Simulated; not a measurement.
**SF+ (triplet): SPW92, PBE, r2SCAN over a scan of the distance F1–S2, 6-31G**

How well do these functionals follow the top wave-function level for SF+ (triplet) over a scan of the distance F1–S2?

Computed with an electronic-structure code, Gaussian basis. Level: 6-31G, all electrons in the functionals.

Plan: SPW92, PBE, r2SCAN, at 1.225 Å; 1.362 Å; 1.504 Å; 1.652 Å; 1.850 Å; 2.081 Å; 2.356 Å; 2.723 Å; 3.367 Å; 4.024 Å; 5.068 Å.

23 further runs of the same task are left out: 7 for a known fault of the program, 11 that didn't finish, 5 set aside as unsound or not needed. Runs told in other sessions of the task aren't counted.

## Step 1: The system

The geometry derives from a PBE0/def2-TZVP stationary point (not a proven minimum). One bond is set to the value named and the two fragments are kept rigid.

2 atoms, charge 1, spin multiplicity 3.

Atoms are counted from 1 here; the program's logs count them from 0.

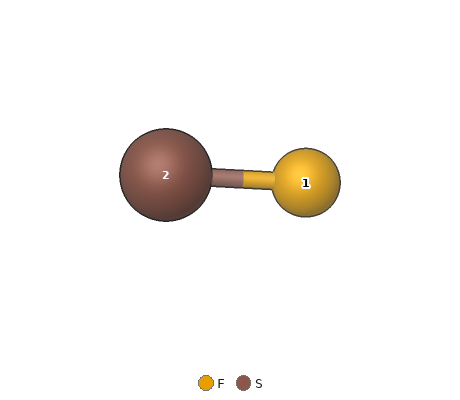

The structure; fluorine amber, sulfur brown; atoms are numbered from 1 in the order of the file.

No dispersion term is added.

The geometry shown and the zero of energy belong to the point 1.504 Å. The yardstick, FCI, and other wave-function levels (R restricted, U unrestricted, valence and pair active spaces) come from earlier runs.

## Step 2: SPW92, 1.225 Å

Input file in.yaml:

```yaml
crystal:
  periodic: [false, false, false]
  atoms:
    - {symbol: F, position_ang: [0.000000, 0.000000, 0.000000]}
    - {symbol: S, position_ang: [0.000000, 0.000000, 1.225000]}
basis:
  gaussian: {orbitals: 6-31G}
total_charge: 1
magnetization: {spin_polarized: true, initial_magnetization: 2}
hamiltonian: {xc: {name: SPW92}}
```

Started as:

```
$ dft run in.yaml --threads 1 --pin off --events-out ev --progress --plain --max-ram 2393MiB
```

The log of the run, cut to the lines that bear on the results:

```text
Functional definition: SPW92
  name "SPW92"
  cite "Dirac, Proc. Camb. Phil. Soc. 26, 376 (1930) doi:10.1017/S0305004100016108"
  cite "Slater, Phys. Rev. 81, 385 (1951) doi:10.1103/PhysRev.81.385"
  cite "Perdew & Wang, Phys. Rev. B 45, 13244 (1992) doi:10.1103/PhysRevB.45.13244"
[...]
218 factors; integrals over basis functions are off by at most 1.7e-4 eV
[...]
mean field -13475.59124893 eV, -495.2188443143 hartree, gradient 5.8e-5 eV, S^2 2.000800; 0 other end points of the search recorded, 0 dependent functions left out
reference -13475.59126607 eV, -495.2188449441 hartree; 13, 11 occupied and 9, 11 virtual orbitals, 218 factors
Total energy: -13475.59126607 eV, -495.2188449441 hartree
```

Wall time 0.27 s (1 thread of Arm Neoverse V1, shared host).

From the report: ⟨S²⟩ of the determinant 2.001 (pure triplet: 2.00).

## Step 3: SPW92, 1.362 Å

in.yaml: that of step 2 with these lines changed.

```diff
@@ -4,3 +4,3 @@
     - {symbol: F, position_ang: [0.000000, 0.000000, 0.000000]}
-    - {symbol: S, position_ang: [0.000000, 0.000000, 1.225000]}
+    - {symbol: S, position_ang: [0.000000, 0.000000, 1.362000]}
 basis:
```

Launched as before.

The log of the run, cut to the lines that bear on the results:

```text
Functional definition: SPW92
  name "SPW92"
  cite "Dirac, Proc. Camb. Phil. Soc. 26, 376 (1930) doi:10.1017/S0305004100016108"
  cite "Slater, Phys. Rev. 81, 385 (1951) doi:10.1103/PhysRev.81.385"
  cite "Perdew & Wang, Phys. Rev. B 45, 13244 (1992) doi:10.1103/PhysRevB.45.13244"
[...]
218 factors; integrals over basis functions are off by at most 1.8e-4 eV
[...]
mean field -13480.34953350 eV, -495.3937080470 hartree, gradient 7.0e-5 eV, S^2 2.000903; 0 other end points of the search recorded, 0 dependent functions left out
reference -13480.34955069 eV, -495.3937086786 hartree; 13, 11 occupied and 9, 11 virtual orbitals, 218 factors
Total energy: -13480.34955069 eV, -495.3937086786 hartree
```

It took 0.27 s on 1 thread of Arm Neoverse V1, shared host.

From the report: ⟨S²⟩ of the determinant 2.001 (pure triplet: 2.00).

## Step 4: SPW92, 1.504 Å

in.yaml: that of step 3 with these lines changed.

```diff
@@ -4,3 +4,3 @@
     - {symbol: F, position_ang: [0.000000, 0.000000, 0.000000]}
-    - {symbol: S, position_ang: [0.000000, 0.000000, 1.362000]}
+    - {symbol: S, position_ang: [0.000000, 0.000000, 1.504000]}
 basis:
```

Same command.

The log of the run, cut to the lines that bear on the results:

```text
Functional definition: SPW92
  name "SPW92"
  cite "Dirac, Proc. Camb. Phil. Soc. 26, 376 (1930) doi:10.1017/S0305004100016108"
  cite "Slater, Phys. Rev. 81, 385 (1951) doi:10.1103/PhysRev.81.385"
  cite "Perdew & Wang, Phys. Rev. B 45, 13244 (1992) doi:10.1103/PhysRevB.45.13244"
[...]
220 factors; integrals over basis functions are off by at most 1.9e-4 eV
[...]
mean field -13482.43740586 eV, -495.4704359412 hartree, gradient 6.2e-5 eV, S^2 2.001047; 0 other end points of the search recorded, 0 dependent functions left out
reference -13482.43742324 eV, -495.4704365796 hartree; 13, 11 occupied and 9, 11 virtual orbitals, 220 factors
Total energy: -13482.43742324 eV, -495.4704365796 hartree
```

Run time: 0.27 s. Hardware: 1 thread of Arm Neoverse V1, shared host.

From the report: ⟨S²⟩ of the determinant 2.001 (pure triplet: 2.00).

## Step 5: SPW92, 1.652 Å

in.yaml: that of step 4 with these lines changed.

```diff
@@ -4,3 +4,3 @@
     - {symbol: F, position_ang: [0.000000, 0.000000, 0.000000]}
-    - {symbol: S, position_ang: [0.000000, 0.000000, 1.504000]}
+    - {symbol: S, position_ang: [0.000000, 0.000000, 1.652000]}
 basis:
```

The command is unchanged.

The log of the run, cut to the lines that bear on the results:

```text
Functional definition: SPW92
  name "SPW92"
  cite "Dirac, Proc. Camb. Phil. Soc. 26, 376 (1930) doi:10.1017/S0305004100016108"
  cite "Slater, Phys. Rev. 81, 385 (1951) doi:10.1103/PhysRev.81.385"
  cite "Perdew & Wang, Phys. Rev. B 45, 13244 (1992) doi:10.1103/PhysRevB.45.13244"
[...]
218 factors; integrals over basis functions are off by at most 2.1e-4 eV
[...]
mean field -13483.01787192 eV, -495.4917676753 hartree, gradient 2.5e-5 eV, S^2 2.001411; 0 other end points of the search recorded, 0 dependent functions left out
reference -13483.01788893 eV, -495.4917683004 hartree; 13, 11 occupied and 9, 11 virtual orbitals, 218 factors
Total energy: -13483.01788893 eV, -495.4917683004 hartree
```

Wall time 0.3 s (1 thread of Arm Neoverse V1, shared host).

From the report: ⟨S²⟩ of the determinant 2.001 (pure triplet: 2.00).

From 1.504 Å: -56.0 kJ/mol.

## Step 6: SPW92, 1.850 Å

in.yaml: that of step 5 with these lines changed.

```diff
@@ -4,3 +4,3 @@
     - {symbol: F, position_ang: [0.000000, 0.000000, 0.000000]}
-    - {symbol: S, position_ang: [0.000000, 0.000000, 1.652000]}
+    - {symbol: S, position_ang: [0.000000, 0.000000, 1.850000]}
 basis:
```

Same command.

The log of the run, cut to the lines that bear on the results:

```text
Functional definition: SPW92
  name "SPW92"
  cite "Dirac, Proc. Camb. Phil. Soc. 26, 376 (1930) doi:10.1017/S0305004100016108"
  cite "Slater, Phys. Rev. 81, 385 (1951) doi:10.1103/PhysRev.81.385"
  cite "Perdew & Wang, Phys. Rev. B 45, 13244 (1992) doi:10.1103/PhysRevB.45.13244"
[...]
220 factors; integrals over basis functions are off by at most 2.2e-4 eV
[...]
mean field -13482.61987416 eV, -495.4771415274 hartree, gradient 1.6e-5 eV, S^2 2.003045; 0 other end points of the search recorded, 0 dependent functions left out
reference -13482.61989046 eV, -495.4771421263 hartree; 13, 11 occupied and 9, 11 virtual orbitals, 220 factors
Total energy: -13482.61989046 eV, -495.4771421263 hartree
```

Wall time 0.27 s (1 thread of Arm Neoverse V1, shared host).

From the report: ⟨S²⟩ of the determinant 2.003 (pure triplet: 2.00).

From 1.504 Å: -17.6 kJ/mol.

## Step 7: SPW92, 2.081 Å

in.yaml: that of step 6 with these lines changed.

```diff
@@ -4,3 +4,3 @@
     - {symbol: F, position_ang: [0.000000, 0.000000, 0.000000]}
-    - {symbol: S, position_ang: [0.000000, 0.000000, 1.850000]}
+    - {symbol: S, position_ang: [0.000000, 0.000000, 2.081000]}
 basis:
```

Launched as before.

The log of the run, cut to the lines that bear on the results:

```text
Functional definition: SPW92
  name "SPW92"
  cite "Dirac, Proc. Camb. Phil. Soc. 26, 376 (1930) doi:10.1017/S0305004100016108"
  cite "Slater, Phys. Rev. 81, 385 (1951) doi:10.1103/PhysRev.81.385"
  cite "Perdew & Wang, Phys. Rev. B 45, 13244 (1992) doi:10.1103/PhysRevB.45.13244"
[...]
220 factors; integrals over basis functions are off by at most 2.0e-4 eV
[...]
mean field -13481.58314330 eV, -495.4390423710 hartree, gradient 1.3e-5 eV, S^2 2.011963; 3 other end points of the search recorded, 0 dependent functions left out
reference -13481.58315954 eV, -495.4390429680 hartree; 13, 11 occupied and 9, 11 virtual orbitals, 220 factors
Total energy: -13481.58315954 eV, -495.4390429680 hartree
```

It took 0.54 s on 1 thread of Arm Neoverse V1, shared host.

From the report: ⟨S²⟩ of the determinant 2.012 (pure triplet: 2.00).

From 1.504 Å: +82.4 kJ/mol.

## Step 8: SPW92, 2.356 Å

in.yaml: that of step 7 with these lines changed.

```diff
@@ -4,3 +4,3 @@
     - {symbol: F, position_ang: [0.000000, 0.000000, 0.000000]}
-    - {symbol: S, position_ang: [0.000000, 0.000000, 2.081000]}
+    - {symbol: S, position_ang: [0.000000, 0.000000, 2.356000]}
 basis:
```

Launched as before.

The log of the run, cut to the lines that bear on the results:

```text
Functional definition: SPW92
  name "SPW92"
  cite "Dirac, Proc. Camb. Phil. Soc. 26, 376 (1930) doi:10.1017/S0305004100016108"
  cite "Slater, Phys. Rev. 81, 385 (1951) doi:10.1103/PhysRev.81.385"
  cite "Perdew & Wang, Phys. Rev. B 45, 13244 (1992) doi:10.1103/PhysRevB.45.13244"
[...]
220 factors; integrals over basis functions are off by at most 2.1e-4 eV
[...]
mean field -13480.36031648 eV, -495.3941043141 hartree, gradient 1.2e-5 eV, S^2 2.127470; 11 other end points of the search recorded, 0 dependent functions left out
reference -13480.36033341 eV, -495.3941049363 hartree; 13, 11 occupied and 9, 11 virtual orbitals, 220 factors
Total energy: -13480.36033341 eV, -495.3941049363 hartree
```

It took 1.4 s on 1 thread of Arm Neoverse V1, shared host.

From the report: ⟨S²⟩ of the determinant 2.127 (pure triplet: 2.00).

From 1.504 Å: +200.4 kJ/mol.

## Step 9: SPW92, 2.723 Å

in.yaml: that of step 8 with these lines changed.

```diff
@@ -4,3 +4,3 @@
     - {symbol: F, position_ang: [0.000000, 0.000000, 0.000000]}
-    - {symbol: S, position_ang: [0.000000, 0.000000, 2.356000]}
+    - {symbol: S, position_ang: [0.000000, 0.000000, 2.723000]}
 basis:
```

The command is unchanged.

The log of the run, cut to the lines that bear on the results:

```text
Functional definition: SPW92
  name "SPW92"
  cite "Dirac, Proc. Camb. Phil. Soc. 26, 376 (1930) doi:10.1017/S0305004100016108"
  cite "Slater, Phys. Rev. 81, 385 (1951) doi:10.1103/PhysRev.81.385"
  cite "Perdew & Wang, Phys. Rev. B 45, 13244 (1992) doi:10.1103/PhysRevB.45.13244"
[...]
218 factors; integrals over basis functions are off by at most 2.1e-4 eV
[...]
mean field -13479.53140385 eV, -495.3636423369 hartree, gradient 7.0e-6 eV, S^2 2.854129; 15 other end points of the search recorded, 0 dependent functions left out
reference -13479.53142087 eV, -495.3636429625 hartree; 13, 11 occupied and 9, 11 virtual orbitals, 218 factors
Total energy: -13479.53142087 eV, -495.3636429625 hartree
```

It took 2.4 s on 1 thread of Arm Neoverse V1, shared host.

From the report: ⟨S²⟩ of the determinant 2.854 (pure triplet: 2.00). The determinant of SPW92 (⟨S²⟩ 2.85) is far from a pure spin state, so its energy mixes those of several spin states; that is harmless only where they are near-degenerate.

From 1.504 Å: +280.4 kJ/mol.

## Step 10: SPW92, 3.367 Å

in.yaml: that of step 9 with these lines changed.

```diff
@@ -4,3 +4,3 @@
     - {symbol: F, position_ang: [0.000000, 0.000000, 0.000000]}
-    - {symbol: S, position_ang: [0.000000, 0.000000, 2.723000]}
+    - {symbol: S, position_ang: [0.000000, 0.000000, 3.367000]}
 basis:
```

Same command.

The log of the run, cut to the lines that bear on the results:

```text
Functional definition: SPW92
  name "SPW92"
  cite "Dirac, Proc. Camb. Phil. Soc. 26, 376 (1930) doi:10.1017/S0305004100016108"
  cite "Slater, Phys. Rev. 81, 385 (1951) doi:10.1103/PhysRev.81.385"
  cite "Perdew & Wang, Phys. Rev. B 45, 13244 (1992) doi:10.1103/PhysRevB.45.13244"
[...]
216 factors; integrals over basis functions are off by at most 2.2e-4 eV
[...]
mean field -13479.28269124 eV, -495.3545023173 hartree, gradient 8.0e-7 eV, S^2 3.000088; 10 other end points of the search recorded, 0 dependent functions left out
reference -13479.28270814 eV, -495.3545029380 hartree; 13, 11 occupied and 9, 11 virtual orbitals, 216 factors
Total energy: -13479.28270814 eV, -495.3545029380 hartree
```

Run time: 1.1 s. Hardware: 1 thread of Arm Neoverse V1, shared host.

From the report: ⟨S²⟩ of the determinant 3.000 (pure triplet: 2.00). The determinant of SPW92 (⟨S²⟩ 3.00) is far from a pure spin state, so its energy mixes those of several spin states; that is harmless only where they are near-degenerate.

From 1.504 Å: +304.4 kJ/mol.

## Step 11: SPW92, 4.024 Å

in.yaml: that of step 10 with these lines changed.

```diff
@@ -4,3 +4,3 @@
     - {symbol: F, position_ang: [0.000000, 0.000000, 0.000000]}
-    - {symbol: S, position_ang: [0.000000, 0.000000, 3.367000]}
+    - {symbol: S, position_ang: [0.000000, 0.000000, 4.024000]}
 basis:
```

Launched as before.

The log of the run, cut to the lines that bear on the results:

```text
Functional definition: SPW92
  name "SPW92"
  cite "Dirac, Proc. Camb. Phil. Soc. 26, 376 (1930) doi:10.1017/S0305004100016108"
  cite "Slater, Phys. Rev. 81, 385 (1951) doi:10.1103/PhysRev.81.385"
  cite "Perdew & Wang, Phys. Rev. B 45, 13244 (1992) doi:10.1103/PhysRevB.45.13244"
[...]
215 factors; integrals over basis functions are off by at most 3.1e-4 eV
[...]
mean field -13479.16944986 eV, -495.3503407733 hartree, gradient 8.9e-6 eV, S^2 3.000788; 6 other end points of the search recorded, 0 dependent functions left out
reference -13479.16946741 eV, -495.3503414180 hartree; 13, 11 occupied and 9, 11 virtual orbitals, 215 factors
Total energy: -13479.16946741 eV, -495.3503414180 hartree
```

Run time: 2.3 s. Hardware: 1 thread of Arm Neoverse V1, shared host.

From the report: ⟨S²⟩ of the determinant 3.001 (pure triplet: 2.00). The determinant of SPW92 (⟨S²⟩ 3.00) is far from a pure spin state, so its energy mixes those of several spin states; that is harmless only where they are near-degenerate.

From 1.504 Å: +315.3 kJ/mol.

## Step 12: SPW92, 5.068 Å

in.yaml: that of step 11 with these lines changed.

```diff
@@ -4,3 +4,3 @@
     - {symbol: F, position_ang: [0.000000, 0.000000, 0.000000]}
-    - {symbol: S, position_ang: [0.000000, 0.000000, 4.024000]}
+    - {symbol: S, position_ang: [0.000000, 0.000000, 5.068000]}
 basis:
```

The command is unchanged.

The log of the run, cut to the lines that bear on the results:

```text
Functional definition: SPW92
  name "SPW92"
  cite "Dirac, Proc. Camb. Phil. Soc. 26, 376 (1930) doi:10.1017/S0305004100016108"
  cite "Slater, Phys. Rev. 81, 385 (1951) doi:10.1103/PhysRev.81.385"
  cite "Perdew & Wang, Phys. Rev. B 45, 13244 (1992) doi:10.1103/PhysRevB.45.13244"
[...]
215 factors; integrals over basis functions are off by at most 2.1e-4 eV
[...]
mean field -13479.16227400 eV, -495.3500770651 hartree, gradient 8.2e-7 eV, S^2 3.000899; 12 other end points of the search recorded, 0 dependent functions left out
reference -13479.16229342 eV, -495.3500777788 hartree; 13, 11 occupied and 9, 11 virtual orbitals, 215 factors
Total energy: -13479.16229342 eV, -495.3500777788 hartree
```

Wall time 2.5 s (1 thread of Arm Neoverse V1, shared host).

From the report: ⟨S²⟩ of the determinant 3.001 (pure triplet: 2.00). The determinant of SPW92 (⟨S²⟩ 3.00) is far from a pure spin state, so its energy mixes those of several spin states; that is harmless only where they are near-degenerate.

From 1.504 Å: +316.0 kJ/mol.

## Step 13: PBE, 1.225 Å

Input file in.yaml:

```yaml
crystal:
  periodic: [false, false, false]
  atoms:
    - {symbol: F, position_ang: [0.000000, 0.000000, 0.000000]}
    - {symbol: S, position_ang: [0.000000, 0.000000, 1.225000]}
basis:
  gaussian: {orbitals: 6-31G}
total_charge: 1
magnetization: {spin_polarized: true, initial_magnetization: 2}
hamiltonian: {xc: {name: PBE}}
output: {orbitals: {seedname: orbitals}}
```

Same command.

The log of the run, cut to the lines that bear on the results:

```text
Functional definition: PBE
  name "PBE"
  cite "Perdew, Burke & Ernzerhof, Phys. Rev. Lett. 77, 3865 (1996) doi:10.1103/PhysRevLett.77.3865"
  parent pbe
[...]
218 factors; integrals over basis functions are off by at most 1.7e-4 eV
[...]
mean field -13523.15017937 eV, -496.9666027714 hartree, gradient 2.6e-5 eV, S^2 2.001304; 0 other end points of the search recorded, 0 dependent functions left out
reference -13523.15019980 eV, -496.9666035221 hartree; 13, 11 occupied and 9, 11 virtual orbitals, 218 factors
Total energy: -13523.15019980 eV, -496.9666035221 hartree
```

Run time: 0.45 s. Hardware: 1 thread of Arm Neoverse V1, shared host.

From the report: ⟨S²⟩ of the determinant 2.001 (pure triplet: 2.00).

(Continued in part 2 of 3.)
